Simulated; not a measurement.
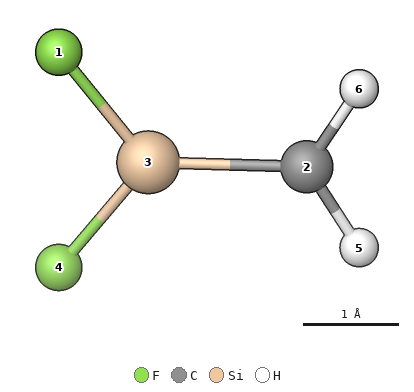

Fig. 1: The input geometry (ball-and-stick view, seen at a tilt; atoms are numbered from 1 in the order of the input). Bond lengths as drawn: C–H 1.08 Å, C–Si 1.67 Å and F–Si 1.57 Å.

Single-point calculation of CH2F2Si

- system: CH2F2Si
- method: RKS wB97M-V/def2-TZVPP

The geometry comes from this level: PBE0-D4/def2-TZVP.

Input file
```yaml
crystal:
  periodic: [false, false, false]
  atoms:
    - {symbol: F, position_ang: [0.574582, -1.974825, 0.239066]}
    - {symbol: C, position_ang: [-0.654291, 0.653929, 0.348811]}
    - {symbol: Si, position_ang: [0.433983, -0.477991, -0.227952]}
    - {symbol: F, position_ang: [1.520906, -0.257506, -1.345236]}
    - {symbol: H, position_ang: [-0.664156, 1.660692, -0.044900]}
    - {symbol: H, position_ang: [-1.362588, 0.394266, 1.123146]}
basis:
  gaussian: {orbitals: def2-TZVPP}
hamiltonian: {xc: {name: wB97M-V}}
```

Launch command:
```bash
dft run in.yaml --threads 2 --pin off --events-out ev --progress --plain --max-ram 4352MiB
```

Log
```
Functional definition: wB97M-V
  name "wB97M-V"
  cite "Mardirossian & Head-Gordon, J. Chem. Phys. 144, 214110 (2016) doi:10.1063/1.4952647"
  cite "Becke, J. Chem. Phys. 107, 8554 (1997) doi:10.1063/1.475007"
  cite "Vydrov & Van Voorhis, J. Chem. Phys. 133, 244103 (2010) doi:10.1063/1.3521275"
  # Of w^i u^j: cxij and so on, Table III.
  parameter omega = 0.3/bohr
  parameter cx = 0.15
  parameter cx01 = 1.007
  parameter cx10 = 0.259
  parameter css00 = 0.443
  parameter css04 = -1.437
  parameter css10 = -4.535
  parameter css20 = -3.390
  parameter css43 = 4.278
  parameter cos00 = 1.000
  parameter cos10 = 1.358
  parameter cos20 = 2.924
  parameter cos21 = -8.812
  parameter cos60 = -1.390
  parameter cos61 = 9.142
  parameter b = 6.0
  parameter c = 0.01
  gx(w, u) = 1 - cx + cx01*u + cx10*w
  gss(w, u) = css00 + css04*u^4 + css10*w + css20*w^2 + css43*w^4*u^3
  gos(w, u) = cos00 + cos10*w + (cos20 + cos21*u)*w^2 + (cos60 + cos61*u)*w^6
  exchange = spin_sum(e_x_unif_sr(omega)*gx(b97_w, b97_u_x)) + cx*exact_x_sr(omega) + exact_x_lr(omega)
  correlation = spin_sum(e_c_pw_mod_same_spin*gss(b97_w, b97_u_same))
      + integral(e_c_pw_mod_opposite_spin*gos(b97_w_opposite, b97_u_opposite)) + vv10(b, c)
901 factors; their error is unknown
187 factors; integrals over basis functions are off by at most 9.3e-6 eV
mean field evaluation 1: about -14377.4581 eV, gradient 5.6e1 eV
mean field evaluation 2: about -14378.0373 eV, gradient 5.4e1 eV
mean field evaluation 4: about -14383.5961 eV, gradient 8.8e-1 eV
mean field evaluation 8: about -14383.6070 eV, gradient 4.7e-2 eV
mean field evaluation 16: about -14383.6196 eV, gradient 3.9e-5 eV
mean field -14383.61962788 eV, -528.5882717571 hartree, gradient 3.9e-5 eV, S^2 0.000000; 0 other end points of the search recorded, 0 dependent functions left out
reference -14383.61966877 eV, -528.5882732596 hartree; 20, 20 occupied and 143, 143 virtual orbitals, 901 factors
Total energy: -14383.61966877 eV, -528.5882732596 hartree
```

Key numbers

| quantity | value |
| --- | --- |
| outcome | converged |
| total energy | −14383.6197 eV |
| SCF solution under orbital rotations | stable |
| hardware | 2 threads of Arm Neoverse V1, 95 GiB of memory available, shared host |
| wall time | 7 s (CPU time 14 s) |
| peak memory | 0.38 GiB |
